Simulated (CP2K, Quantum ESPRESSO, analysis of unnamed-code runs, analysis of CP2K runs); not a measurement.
**Where K_I puts its levels in KI (Fm-3m) (CP2K)**

Question: at which Fermi levels does K_I in KI (Fm-3m) change its charge? Model: a cell of 64 host atoms with 1 I taken out and 1 K put in.

Method: CP2K Gaussian and plane waves DFT, PBEsol, SR-DZVP basis, GTH potentials; charged supercells in a uniform background, point-charge correction with alignment at far sites; energies and band edges count from a defect-free reference that was run again at each level, in CP2K 2026.2.

## (1) The structure

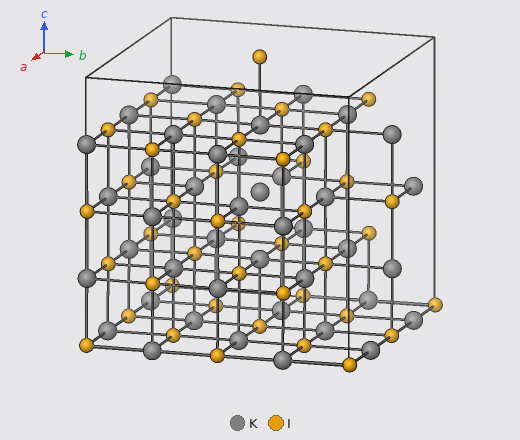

Start, viewed slightly off an axis; potassium grey, iodine orange. Some periodic images of atoms are drawn too.

The cell holds 64 atoms: 33 K and 31 I. Its edges and angles: a = 14.170 Å, b = 14.170 Å, c = 14.170 Å, α = 90.0°, β = 90.0°, γ = 90.0°. It derives from KI (space group Fm-3m). Nearest the centre at fractional (0.250, 0.499, 0.498): K31 at 0.00 Å, K25 at 3.52 Å, K28 at 3.52 Å, K12 at 3.52 Å, K27 at 3.52 Å, K57 at 3.52 Å, K19 at 3.53 Å, I21 at 4.95 Å.

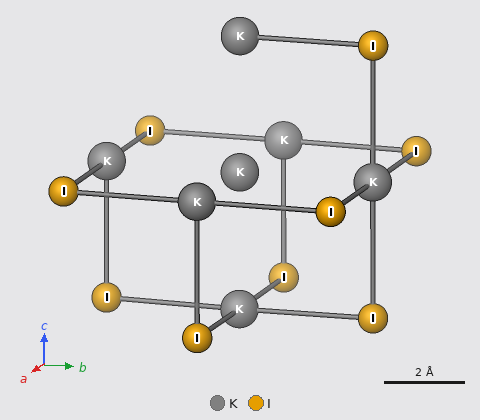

The atoms within 5 Å of the centre.

Screening for the image-charge correction: ε∞ = 2.96, ε0 = 5.51, from a response run on this crystal (DFPT, PBEsol, Quantum ESPRESSO) at that run's own cell.

The cell's shortest repeat is 14.2 Å.

The lattice is that of the generated start and is not relaxed at this level, so the cell is under some stress. The defect cells started from host positions that belonged to a slightly different cell and were relaxed from there (far atoms can keep part of that offset, which is not corrected); the defect-free reference was therefore run again, with its atoms relaxed in this cell from the symmetric sites after random displacements of about 0.02 Å, and all energies, band edges, site potentials and the largest displacements by state count from it. The distances above are those of the first positions.

## (2) Band edges

Levels are counted from the valence top, which comes from the defect-free supercell, zone centre alone; the energy of the host comes from the defect-free supercell at the defects' own k-points, so that the host's part of the sampling error cancels.

The reference run again (same program, basis, grids and k-point as the defect cells; input and log not shown here) gives a total energy of -34599.587 eV, 0.049 eV below the mismatched cell, a highest filled level at 0.319 eV and a lowest empty one at 4.030 eV on its own zero.

The gap at this level is 3.71 eV.

Test of the sampling: at the zone centre alone the host's energy lies 4 meV an atom above its value on a dense mesh of the primitive cell, both taken in plane waves, close enough for the relaxations.

## (3) Relaxing each charge state

Each state starts from the atoms near the defect displaced at random, so that no symmetry of the ideal site is imposed. An odd electron count needs spin polarisation, and the total moment is held fixed to keep the state apart from its neighbours in spin. Charge 0 is shown in full.

Input file defect.inp:

```
&GLOBAL
  PROJECT defect
  RUN_TYPE GEO_OPT
  PRINT_LEVEL LOW
&END GLOBAL
&FORCE_EVAL
  METHOD QS
  &DFT
    BASIS_SET_FILE_NAME BASIS_MOLOPT
    POTENTIAL_FILE_NAME GTH_POTENTIALS
    &MGRID
      CUTOFF 500
      REL_CUTOFF 45
      NGRIDS 5
    &END MGRID
    &QS
      METHOD GPW
      EPS_DEFAULT 1.0E-10
      EXTRAPOLATION USE_PREV_P
    &END QS
    &SCF
      SCF_GUESS ATOMIC
      EPS_SCF 1.0E-5
      MAX_SCF 150
      ADDED_MOS 16
      CHOLESKY OFF
      EPS_EIGVAL 1.0E-7
      &DIAGONALIZATION ON
        ALGORITHM STANDARD
      &END DIAGONALIZATION
      &MIXING ON
        METHOD BROYDEN_MIXING
        ALPHA 0.4
        BETA 1.5
        NBUFFER 8
      &END MIXING
      &SMEAR ON
        METHOD FERMI_DIRAC
        ELECTRONIC_TEMPERATURE [K] 116.045
      &END SMEAR
    &END SCF
    &XC
      &XC_FUNCTIONAL
        &GGA_X_PBE_SOL
        &END GGA_X_PBE_SOL
        &GGA_C_PBE_SOL
        &END GGA_C_PBE_SOL
      &END XC_FUNCTIONAL
    &END XC
    &PRINT
      &KPOINTS ON
      &END KPOINTS
      &MULLIKEN ON
        &EACH
          QS_SCF 0
          GEO_OPT 0
          CELL_OPT 0
          MD 0
        &END EACH
        ADD_LAST NUMERIC
      &END MULLIKEN
      &MO ON
        ENERGIES T
        OCCUPATION_NUMBERS T
        &EACH
          QS_SCF 0
          GEO_OPT 0
          CELL_OPT 0
          MD 0
        &END EACH
        ADD_LAST NUMERIC
      &END MO
      &E_DENSITY_CUBE ON
        STRIDE 2 2 2
        &EACH
          QS_SCF 0
          GEO_OPT 0
          CELL_OPT 0
          MD 0
        &END EACH
        ADD_LAST NUMERIC
      &END E_DENSITY_CUBE
      &V_HARTREE_CUBE ON
        STRIDE 2 2 2
        &EACH
          QS_SCF 0
          GEO_OPT 0
          CELL_OPT 0
          MD 0
        &END EACH
        ADD_LAST NUMERIC
      &END V_HARTREE_CUBE
    &END PRINT
  &END DFT
  &SUBSYS
    &CELL
      A 14.1697424000 0.0000000000 0.0000000000
      B 0.0000000000 14.1697424000 0.0000000000
      C 0.0000000000 0.0000000000 14.1697424000
      PERIODIC XYZ
    &END CELL
    &COORD
      K   0.0178175719 0.0195510563 0.0326369625
      K   0.0281665719 3.5514390563 3.5628409625
      K   3.5569425719 0.0208330563 3.5327689625
      K   3.5620135719 3.5172890563 0.0304639625
      I   0.0349935719 0.0353250563 3.5565239625
      I   0.0345935719 3.5382370562 0.0326909625
      I   3.5467405719 -0.0164359437 0.0144899625
      I   3.5549585719 3.5450080563 3.5635959625
      K   0.0140245719 0.0099700563 7.0825309625
      K   0.0165765719 3.5693620563 10.6165219625
      K   3.5527815719 0.0080090563 10.5911719625
      K   3.5062639910 3.5540967919 7.0831726185
      I   0.0226615719 0.0402610563 10.6038179625
      I   0.0296195719 3.5503070562 7.0937109625
      I   3.5373185719 0.0077910563 7.0591479625
      I   3.5441495719 3.5395010563 10.6155439625
      K   0.0494955719 7.0674670563 0.0317649625
      K   0.0188385719 10.6174910562 3.5485829625
      K   3.5598338841 7.0967175255 3.4843423086
      K   3.5594855719 10.5711050562 0.0057439625
      I   0.0356815719 7.0877870562 3.5532499625
      I   0.0249495719 10.5983650562 0.0124749625
      I   3.5717105719 7.0560150562 -0.0075350375
      I   3.5332115719 10.5886690562 3.5281229625
      K   0.0258265798 7.0285338179 7.0862008533
      K   0.0153285719 10.6243320563 10.5955749625
      K   3.5238730203 7.0745269094 10.6165174318
      K   3.6008229152 10.5960464216 7.0642141214
      I   0.0286785719 7.0989410562 10.6222949625
      I   0.0198825719 10.5936900562 7.0677809625
      K   3.5533908489 7.0179957425 7.0545257110
      I   3.5438135719 10.5951770562 10.5798589625
      K   7.0800005719 0.0058330563 0.0262779625
      K   7.0833685719 3.5614250563 3.5751659625
      K   10.6073225719 0.0478800563 3.5718349625
      K   10.5882675719 3.5501860563 0.0165829625
      I   7.0768615719 0.0406980563 3.5522049625
      I   7.0681985719 3.5340440563 0.0426259625
      I   10.6014475719 0.0192710563 0.0457719625
      I   10.6049275719 3.5807280563 3.5519829625
      K   7.0571925719 0.0375690563 7.0786109625
      K   7.0667085719 3.5503980563 10.6072039625
      K   10.6132425719 0.0256010563 10.6115459625
      K   10.6184075719 3.5739150563 7.0734599625
      I   7.0794155719 0.0299470563 10.6009639625
      I   7.0852065719 3.5547760563 7.0902209625
      I   10.5865095719 0.0435380563 7.0852969625
      I   10.5965985719 3.5567330563 10.5923319625
      K   7.0847725719 7.0711450563 0.0286999625
      K   7.0584435719 10.6186780562 3.5453539625
      K   10.6180605719 7.1019110563 3.5571229625
      K   10.6212125719 10.5862140562 0.0319219625
      I   7.0836285719 7.0914130563 3.5574349625
      I   7.1004485719 10.5931740562 0.0213279625
      I   10.6089595719 7.0658460563 0.0207519625
      I   10.6045035719 10.6200220562 3.5607249625
      K   7.0658713851 7.0485698100 7.1167133518
      K   7.0734465719 10.6118250562 10.5987079625
      K   10.6024085719 7.0777880563 10.6109259625
      K   10.5833815719 10.6113390562 7.0787919625
      I   7.0644475719 7.0766220562 10.6030649625
      I   7.0646885719 10.6172270562 7.0687549625
      I   10.5963825719 7.0891590562 7.0929859625
      I   10.5912925719 10.6009540562 10.5992269625
    &END COORD
    &KIND K
      BASIS_SET DZVP-MOLOPT-SR-GTH-q9
      POTENTIAL GTH-PBE-q9
    &END KIND
    &KIND I
      BASIS_SET DZVP-MOLOPT-SR-GTH-q7
      POTENTIAL GTH-PBE-q7
    &END KIND
    &PRINT
      &ATOMIC_COORDINATES ON
      &END ATOMIC_COORDINATES
      &CELL ON
      &END CELL
    &END PRINT
  &END SUBSYS
  &PRINT
    &FORCES ON
    &END FORCES
  &END PRINT
&END FORCE_EVAL
&MOTION
  &GEO_OPT
    OPTIMIZER BFGS
    MAX_ITER 80
    MAX_FORCE [eV*angstrom^-1] 0.04
    RMS_FORCE [eV*angstrom^-1] 0.04
    MAX_DR 5.0E-2
    RMS_DR 3.0E-2
  &END GEO_OPT
  &PRINT
    &TRAJECTORY ON
    &END TRAJECTORY
    &CELL ON
    &END CELL
    &FORCES ON
    &END FORCES
    &RESTART OFF
    &END RESTART
    &RESTART_HISTORY OFF
    &END RESTART_HISTORY
  &END PRINT
&END MOTION
```

Launch:

```console
> OMP_NUM_THREADS=1 cp2k.psmp -i defect.inp -o defect.out
```

Numbers of over 12 decimals in the logs are rounded to 6 here.

Output:

```text
CP2K| version string:                                       CP2K version 2026.2
 CP2K| Input file name                                                defect.inp

[...]
GLOBAL| Basis set file name                                        BASIS_MOLOPT
 GLOBAL| Potential file name                                      GTH_POTENTIALS
[...]
GLOBAL| Project name                                                     defect
 GLOBAL| Run type                                                        GEO_OPT
[...]
GLOBAL| Total number of message passing processes                             1
 GLOBAL| Number of threads for this process                                    1
[...]
CELL| Volume [angstrom^3]:                                          2845.023546
 CELL| Vector a [angstrom]:      14.170     0.000     0.000   |a| =    14.169742
 CELL| Vector b [angstrom]:       0.000    14.170     0.000   |b| =    14.169742
 CELL| Vector c [angstrom]:       0.000     0.000    14.170   |c| =    14.169742
[...]
MO|    273               0.213236               5.802446               0.000000
 MO| Sum:                                                             514.000000
 MO| E(Fermi):            0.147006 a.u.          4.000231 eV
 MO| Band gap:            0.035247 a.u.          0.959119 eV

 The electron density is written in Cube    file format to the file:

 defect-ELECTRON_DENSITY-1_4.cube

 !-----------------------------------------------------------------------------!
                     Mulliken Population Analysis

 #  Atom  Element  Kind  Atomic population                           Net charge
       1     K        1          8.519523                              0.480477
       2     K        1          8.531845                              0.468155
       3     K        1          8.532216                              0.467784
[...]
63     I        2          7.462436                             -0.462436
      64     I        2          7.474368                             -0.474368
 # Total charge                            514.000000                 -0.000000

 !-----------------------------------------------------------------------------!

 ENERGY| Total FORCE_EVAL ( QS ) energy [hartree]          -1288.110038
[key lines of the parts left out:]
Fermi energy:                                                 0.147006
Total energy (extrapolated to T->0):                      -1288.110038
```

The job ended after 12 min (1 thread of Arm Neoverse V2, shared host; peak memory 4.6 GiB).

The steps and moves of this run count from the displaced start.

The steps of the relaxation:

```csv
step,energy less that of the first step (eV)
0,0.0000
1,-0.1606
2,-0.4324
3,-0.4386
4,-0.4459
```

The atoms that moved most (Å):

```csv
atom,dx,dy,dz,length
K12,0.027,-0.261,0.009,0.263
K25,-0.259,0.044,0.006,0.263
K57,0.247,0.032,-0.017,0.250
K28,-0.047,0.243,0.002,0.248
K27,0.011,0.003,0.221,0.221
K19,-0.004,-0.010,-0.199,0.199
K17,-0.056,0.006,-0.021,0.060
K20,-0.006,0.052,-0.021,0.056
```

Neighbours of K31 at the end:

```csv
atom,distance (Å)
K12,3.749
K19,3.754
K57,3.767
K25,3.780
K28,3.798
K27,3.799
I8,4.914
I21,4.946
I46,4.948
I53,4.948
I14,4.972
I24,4.999
I16,5.002
```

Energies on the run's own zero. States near gap, by row:

```csv
spin,k,band,energy (eV),filled by count
both,0,253,0.1224,1
both,0,254,0.3016,1
both,0,255,0.302,1
both,0,256,0.3027,1
both,0,257,3.353,1
both,0,258,4.312,0
both,0,259,5.03,0
both,0,260,5.038,0
both,0,261,5.04,0
```

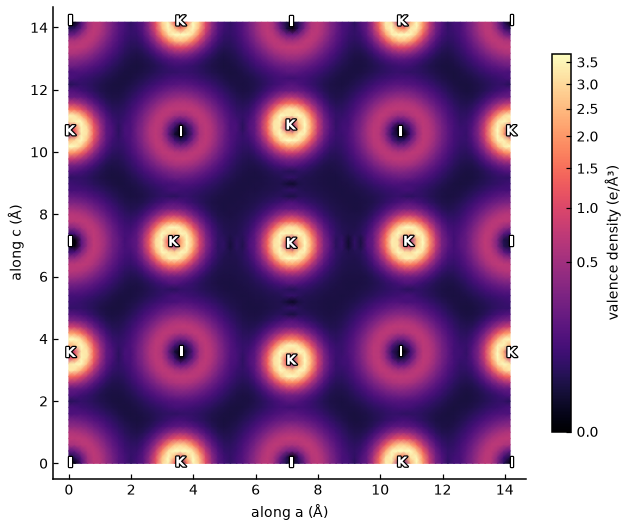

Valence density in the ac plane at fractional y = 0.499, through the centre, with atoms of K and I within 0.45 Å of it. It is the smooth field of the valence electrons, not physical close to the nuclei. The colour scale is stretched toward low values.

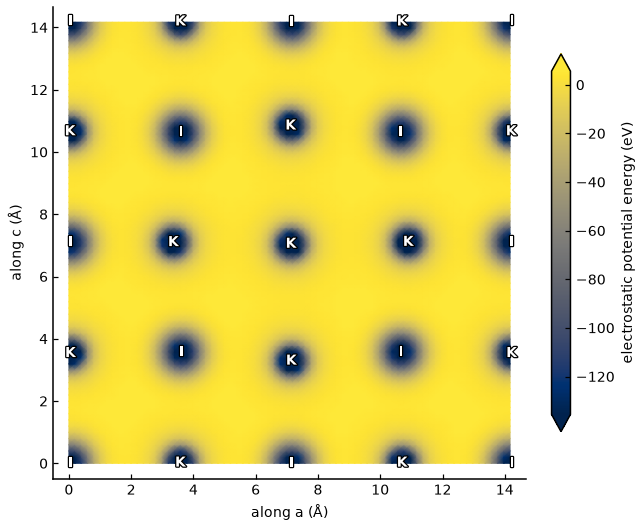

Electrostatic potential energy in the ac plane at fractional y = 0.499, through the centre, with atoms of K and I within 0.45 Å of it. With pseudopotentials it is smooth inside the atoms' cores, unlike the true potential.

The states that were run, at the zone centre alone, on 1 thread of Arm Neoverse V2, shared host:

```csv
charge,moment (μB),outcome,structures computed,largest displacement of a host atom from its site (Å),lowest empty less highest filled level (eV),time
+1,1,crashed,-,-,-,1.7 min
0,0,converged,5,0.26,0.96,12 min
+2,0,converged,6,0.40,2.57,15 min
```

Against the host's sites the lattice moves most at charge +2 (0.40 Å); the smallest move among the states is 0.26 Å.

## (4) Corrections and levels

A charged cell interacts with its images and the background. The point-charge term, screened by the static dielectric constant, takes that out, and the potential far from the defect is aligned with the host's. Chemical potentials: I (solid I2 (Cmce)) and K (bcc), run alike.

By state, in eV; the first energy still holds the atoms taken out or put in:

```csv
charge,moment (μB),"energy over the host, electrons at the valence top",point-charge term,potential shift at far sites,its spread,correction
0,0,-451.673,0.000,-,-,0.000
+2,0,-457.309,1.047,-0.070,0.041,0.906
```

Potentials at atomic sites for charge +2, some of the atoms; distances and the model charge refer to the site on which the defect was built:

```csv
atom,distance from that site (Å),potential less the host's (eV),point-charge model (eV)
K19,3.897,-0.214,-0.360
I8,4.719,-0.050,-0.143
I24,4.784,-0.026,-0.130
K34,6.128,0.175,0.073
K58,6.197,0.180,0.080
K4,7.903,0.018,0.132
K44,7.919,0.016,0.131
I6,8.607,0.167,0.194
I13,8.641,0.172,0.195
I47,9.986,0.084,0.215
K52,10.606,0.208,0.257
```

Over the charge states the far sites scatter by a standard deviation of up to 0.04 eV about the model once its mean shift is taken off, which is the uncertainty of the alignment.

Limit set by the element alone; other compounds of these elements are not counted. Chemical potentials from the elements' reference states: I 0.00 eV, K -3.04 eV. Formation energy by charge state (I-rich; gap 3.71 eV):

```csv
charge,at valence top (eV),at conduction bottom (eV),correction included (eV)
+2,2.41,9.84,0.91
0,7.14,7.14,0.00
```

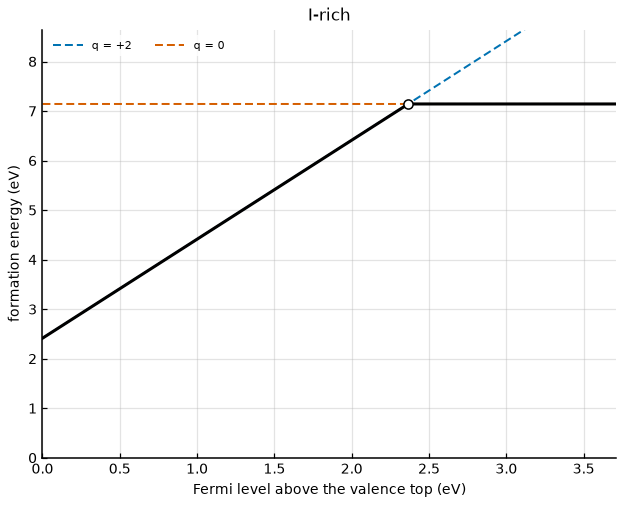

Formation energy against Fermi level; the thick line follows the lowest charge state and circles mark the transition levels.

Limit set by the element alone; other compounds of these elements are not counted. Chemical potentials from the elements' reference states: K 0.00 eV, I -3.04 eV. Formation energy by charge state (K-rich; gap 3.71 eV):

```csv
charge,at valence top (eV),at conduction bottom (eV),correction included (eV)
+2,-3.67,3.75,0.91
0,1.06,1.06,0.00
```

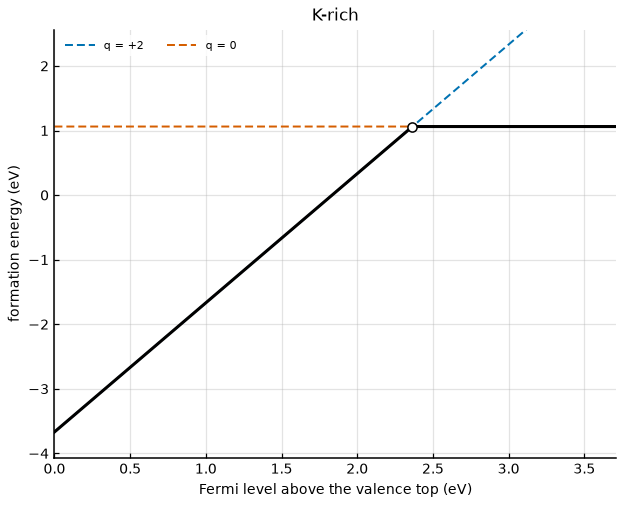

Formation energy against Fermi level; the thick line follows the lowest charge state and circles mark the transition levels.

So at this level: (+2/0) at 2.36 eV (2.82 without the correction), in a gap of 3.71 eV. Charge +1 was not obtained, so a level that spans it is only the mean of those that it hides. At the zone centre alone a defect band is sampled at one point, which in cells of this size can move these levels by tenths of an eV or more.

Charge transition levels, in eV, zero at the valence-band top of the host:

```csv
,conduction bottom,valence top
K_I,3.71,0.00
```

```csv
,level,energy (eV)
K_I,(+2/0),2.36
```

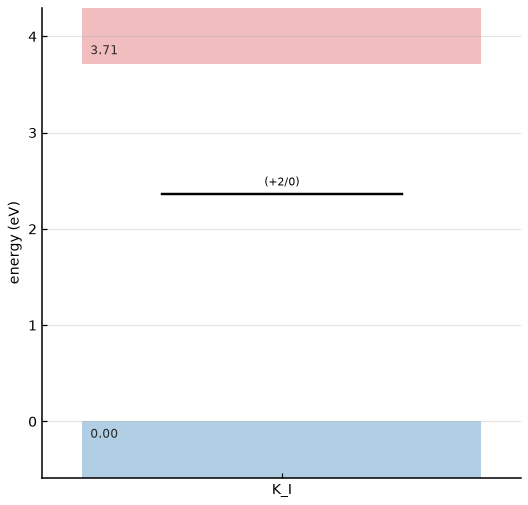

Charge transition levels. Shaded: valence and conduction bands.

## (5) Outcome

| Quantity | Value |
| --- | --- |
| gap of the host (CP2K, PBEsol) | 3.71 eV |
| level (plus 2/0), CP2K, PBEsol, SR-DZVP, Γ | 2.36 eV above the valence top |

What this shows: At the level trusted most (CP2K, PBEsol, SR-DZVP, Γ) the charge changes at 2.36 eV (+2/0) above the valence top, in a gap of 3.71 eV. Charge +1 was not obtained at that level, so a level that spans it is only the mean of the two that it hides, and no sign that this charge is unstable. Of the charges placed (0 and +2), the lowest changes at 2.36 eV (+2/0) above the valence top, in a gap of 3.71 eV. Run too, but set aside: CP2K, HSE06, UZH-DZVP, ADMM, Γ (with potassium this set-up gives total energies about 60 eV a K atom above the first level, unlike all other elements run alike, and the cause was not found). CP2K warns that the screened exchange reaches further than half the cell and that total energies may suffer; neither this nor the small auxiliary basis was tested against a larger cell or plane waves, so the hybrid's gap and levels are rough. Not obtained: charge +1 with moment 1 μB (crashed). The formation energy turns negative for some Fermi levels (K-rich), which would push the Fermi level away from there. Only the charges 0 and +2 were placed; others may be stable too. Keep in mind: PBEsol makes the gap too small and tends to spread out bound carriers; spin–orbit coupling, which can matter with heavy atoms, is left out.

[Logs are printed without paths, hosts, clocks, repeated set-up lines and the standing remarks that a program may print on its own settings, such as how far it seeks lower states.]

[Hosts, paths, dates, database ids (printed as entryN), source tags and the programs' standing remarks are cut or masked in the printed files.]

[For some hosts the program warned that the k-mesh of the response run may be too coarse for force constants and the static dielectric constant; such warnings are not shown here.]

[Charge tables in the logs are Mulliken or Hirshfeld populations, whose sizes and signs can differ; where basis functions stand at a vacancy, SIESTA counts their charge against the missing atom's valence.]

[In relaxation paths of CP2K, step 0 can be the structure after the first move, since the trajectory file begins there, and the last row can be the final structure solved once more.]

[This study's Quantum ESPRESSO runs used version 7.5.]
